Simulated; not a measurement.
**Run report: SrBi3, single-point calculation**

SrBi3 (4 atoms in the cell), computed with DFT PBE, scalar-relativistic, plane waves, PAW, no spin polarisation.

The structure derives from a Materials Project entry. Figures and captions count atoms from 1; the log counts them from 0 in places.

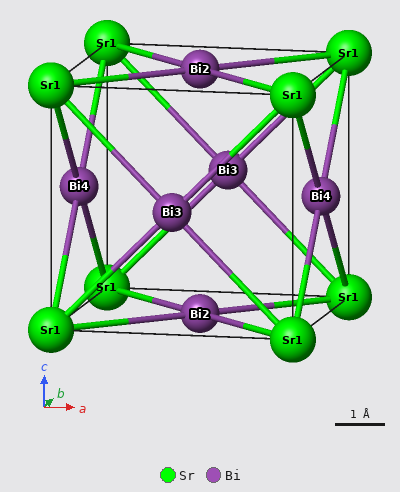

*The structure as given in the input (ball-and-stick view of the cell of the calculation, seen slightly off an axis; atoms are numbered from 1 in the order of the input).*

Input file
```yaml
crystal:
  lattice:
    - [5.0795781219, 0.0, 0.0]
    - [0.0, 5.0795781219, 0.0]
    - [0.0, 0.0, 5.0795781219]
  atoms:
    - { symbol: Sr, position: [0.0, 0.0, 0.0] }
    - { symbol: Bi, position: [0.5, 0.5, 0.0] }
    - { symbol: Bi, position: [0.5, 0.0, 0.5] }
    - { symbol: Bi, position: [0.0, 0.5, 0.5] }
basis:
  ecutwfc: 420
  ecutrho_ratio: 4
kpoints:
  mp_grid: { grid: [8, 8, 8] }
hamiltonian:
  xc: pbe
scf:
  occupations: { method: gaussian, width: 0.05 }
output:
  forces: true
  stress: true
  eigenvalues: true
```

Machine: 2 threads of AMD EPYC (Zen 3), 32 GiB of memory available, shared host.

Launch command:
```bash
dft run input.yaml --threads 2 --pin off --max-ram 5120MiB --backend cpu --events-out ev --progress --plain --runs-dir out
```

The program's output
```
Engine: dft, x86_64-unknown-linux-gnu
Pseudopotentials: kind: paw
Pseudopotential: Sr, paw, valence charge 10, recommended cutoff 420 eV (normal), Sr.paw
Pseudopotential: Bi, paw, valence charge 15, recommended cutoff 420 eV (normal), Bi.paw
Functional definition: PBE
  parameter kappa = 0.804
  parameter beta = 0.06672455060314922
  exchange = pbe_x(kappa = kappa, mu = beta*pi^2/3)
  correlation = pbe_c(beta = beta)
Crystal: 4 atoms, lattice volume = 131.064 Å³
Basis set: ecut = 420 eV, 2553 PW (Γ), exchange–correlation on 72×72×72 points (8 copies of the dense FFT grid, shifted against one another)
Bands: 33, of which v1, the nominal top of the filled ones, is band 28 counted from 1 (27 counted from 0)
Symmetry: 48 space group operations
Space group: Pm-3m (ITA 221), of the structure as read, at distance tolerance 5.1e-5 Å
k-points: 35 of 512
Non-local potential: Sr, projectors of the file, l = 0: 3, l = 1: 2, l = 2: 2
Non-local potential: Bi, projectors of the file, l = 0: 2, l = 1: 2, l = 2: 2, l = 3: 2
PAW form: soft (Blöchl's): semilocal exchange-correlation on the pseudo side does not see the compensation charge
PAW one-centre angular grid: Sr, 110 points (default); XC on 64 Gauss nodes
PAW one-centre angular grid: Bi, 590 points (default); XC on 64 Gauss nodes
Initial density: superposition of atomic densities (neutral atoms: chi_scale 0, normalization atom), corrected by the library's trained network
Initial wavefunctions: pseudopotential atomic-orbital guess
Functional: x = pbe(κ = 0.804, μ = 0.2195149727645171), c = pbe(β = 0.06672455060314922)
SCF iter   1: F=—  HF=-40735.644957 eV  |F-HF|=—  |Δ(HF+E_count)|=         —  Δρ=1.48e-3  dr2=4.32e-3  ethr=1.77e-3  ⟨swp⟩=8.9  Hψ=5767  notcnv=0
preconditioner: auto → Kerker (q_TF=auto, 2.361 Å⁻¹)  [metal: Δε(μ)=0.002 eV  Ē_g=18.690 eV  σ=0.050 eV  W_gap=0.02  n_scr=26 (ndim 8)  ℏωp=23.6 eV  f_vac=0.000  D(μ)=3.68/eV (n_scr^D=26)]
SCF iter   2: F=—  HF=-40735.643775 eV  |F-HF|=—  |Δ(HF+E_count)|=   1.18e-3  Δρ=8.59e-4  dr2=1.56e-3  ethr=7.85e-6  ⟨swp⟩=2.3  Hψ=2429  notcnv=0  defer=1
SCF iter   3: F=—  HF=-40735.643765 eV  |F-HF|=—  |Δ(HF+E_count)|=   9.79e-6  Δρ=3.51e-4  dr2=2.55e-4  ethr=2.84e-6  ⟨swp⟩=2.0  Hψ=1486  notcnv=0  defer=1
SCF iter   4: F=—  HF=-40735.643708 eV  |F-HF|=—  |Δ(HF+E_count)|=   5.75e-5  Δρ=1.49e-4  dr2=2.50e-5  ethr=4.64e-7  ⟨swp⟩=2.3  Hψ=1651  notcnv=0  defer=1
SCF iter   5: F=—  HF=-40735.643607 eV  |F-HF|=—  |Δ(HF+E_count)|=   1.00e-4  Δρ=3.37e-5  dr2=1.95e-6  ethr=4.55e-8  ⟨swp⟩=3.0  Hψ=2175  notcnv=0  defer=1
SCF iter   6: F=—  HF=-40735.643608 eV  |F-HF|=—  |Δ(HF+E_count)|=   5.13e-7  Δρ=8.31e-6  dr2=1.76e-7  ethr=3.55e-9  ⟨swp⟩=2.2  Hψ=1364  notcnv=0  defer=1
SCF iter   7: F=-40735.643608 eV  HF=-40735.643608 eV  |F-HF|=7.41e-9  |Δ(HF+E_count)|=   4.46e-8  Δρ=2.56e-6  dr2=1.39e-8  ethr=1.82e-10  ⟨swp⟩=9.4  Hψ=5061  notcnv=0
SCF 1 converged in 7 iterations: F = -40735.643608 eV  dr2 = 1.39e-8
  greatest PAW one-centre occupation: 0.988 electrons in one spin orbital (limit 2), on the Bi atom at site 3 (counted from 0), in its partial waves of l = 2
```

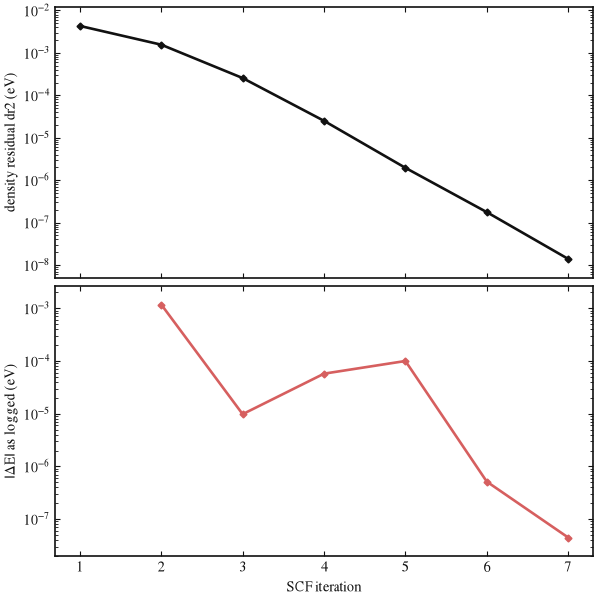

*Convergence of the self-consistent field: density residual dr2 and size of the energy change against the SCF iteration.*

The residual falls at every step.

```
SCF converged after 7 iterations
Free energy (F): -40735.643608 eV
Harris-Foulkes:  -40735.643608 eV  (|F-HF|=7.41e-9)
Internal energy: -40735.639222 eV  (E = F + TS)
E sigma→0 (E₀):  -40735.641415 eV
Entropy (-TS):   -0.004386 eV (-1.096 meV/atom)
Fermi energy:    10.425186 eV
--- Per-component energies (eV) ---
  E_band       = -369.766484
  E_kinetic    = 1152.181294
  E_local      = -5054.965113  (includes V_loc(G=0)·N_el)
  E_nonlocal   = 1879.128965
  E_hartree    = 1573.683906
  E_xc         = -627.349623
  E_vxc        = -595.152848  (∫ρ·V_xc dr)
  E_paw        = -34683.820250  (= ΣΔE_a)
  E_vpaw       = -898.320649  (= ΣTr[D̂ρ^β])
  E_aug_tail   = -0.001302  (compensation charges beyond the density's cutoff)
  E_ewald      = -4974.497100
  E_smearing   = -0.004386  (= −TS)
  E_closure    = 0.000000  (closes the sum)
  Σ components = -40735.643608   (vs F -40735.643608, Δ=0.00e0)
--- Forces (eV/Å), atoms counted from 1 ---
  atom   1  Sr     0.00000000     0.00000000    -0.00000000
  atom   2  Bi    -0.00000000    -0.00000000    -0.00000000
  atom   3  Bi    -0.00000000    -0.00000000     0.00000000
  atom   4  Bi     0.00000000     0.00000000     0.00000000
  max |Σ_I F_I| component: 7.10e-29 eV/Å
--- Stress (GPa, compression-positive) ---
       -0.000130       0.000000       0.000000
        0.000000      -0.000130       0.000000
        0.000000       0.000000      -0.000130
  P = ⅓ Tr σ = -0.0001 GPa (-0.001 kbar)
--- Band table (eV; the first three rows and the last of 35) ---
  k-point 0: bands = ["-25.2061", "-12.3242", "-12.3185", "-12.3185", "-12.3185", "-12.2250", "-12.2250", "-12.2041", "-12.2041", "-12.1863", "-12.1863", "-12.1863", "-12.1435", "-12.1435", "-12.1435", "-12.1075", "-7.2528", "-7.2528", "-7.2528", "-1.9850", "0.9913", "0.9913", "7.1879", "7.1879", "7.1879", "10.9030", "10.9030", "10.9030", "11.9532", "12.5744", "12.5744", "13.2247", "13.2247"]
  k-point 1: bands = ["-25.2060", "-12.3209", "-12.3179", "-12.3122", "-12.3122", "-12.2281", "-12.2247", "-12.2039", "-12.2009", "-12.1869", "-12.1868", "-12.1868", "-12.1503", "-12.1503", "-12.1435", "-12.1106", "-7.2592", "-7.2511", "-7.2511", "-1.9048", "0.8366", "1.0053", "7.2476", "7.2476", "7.3235", "10.3418", "10.6317", "10.6317", "12.0982", "12.4720", "13.0052", "13.0052", "13.0422"]
  k-point 2: bands = ["-25.2058", "-12.3165", "-12.3117", "-12.2941", "-12.2941", "-12.2367", "-12.2242", "-12.2034", "-12.1919", "-12.1886", "-12.1886", "-12.1883", "-12.1688", "-12.1688", "-12.1435", "-12.1193", "-7.2744", "-7.2470", "-7.2470", "-1.6746", "0.4381", "1.0397", "7.4097", "7.4097", "7.6952", "9.5827", "10.1241", "10.1241", "11.3687", "12.6370", "12.6370", "13.0909", "13.2555"]
  k-point 34: bands = ["-25.2047", "-12.2866", "-12.2866", "-12.2866", "-12.2510", "-12.2510", "-12.2510", "-12.2291", "-12.2207", "-12.2207", "-12.2207", "-12.1711", "-12.1711", "-12.1272", "-12.1272", "-12.1272", "-7.2735", "-7.2735", "-7.2735", "-0.0256", "-0.0256", "-0.0256", "5.6163", "6.9065", "6.9065", "6.9065", "11.8674", "13.7358", "13.7358", "13.7358", "13.8004", "13.8004", "14.3604"]
```

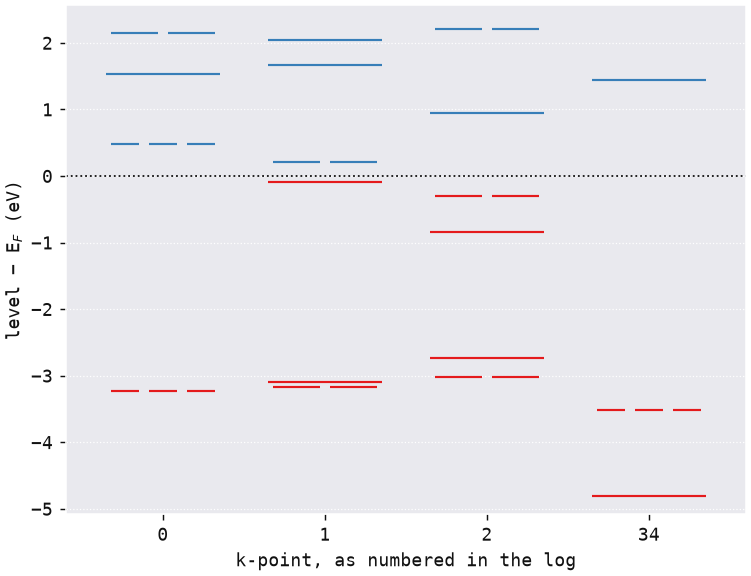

*Kohn–Sham levels near the Fermi level (dotted) at the few k-points that the log prints; levels within 0.02 eV of each other stand side by side.*

The system is metallic on the full mesh.

Key numbers

```tsv
quantity	value
outcome	converged
space group (tolerance 0.01 Å)	Pm-3m (221)
electrons treated	55
free energy	−40735.6436 eV
Fermi energy	10.425 eV
gap on the k-point mesh	none (metallic)
pressure	0.00 GPa
largest force (length of the vector)	under 0.001 eV/Å
wall time	5.9 s (CPU time 11 s)
peak memory	0.49 GiB
```

Notes

Spin–orbit coupling is left out, which matters for Bi.
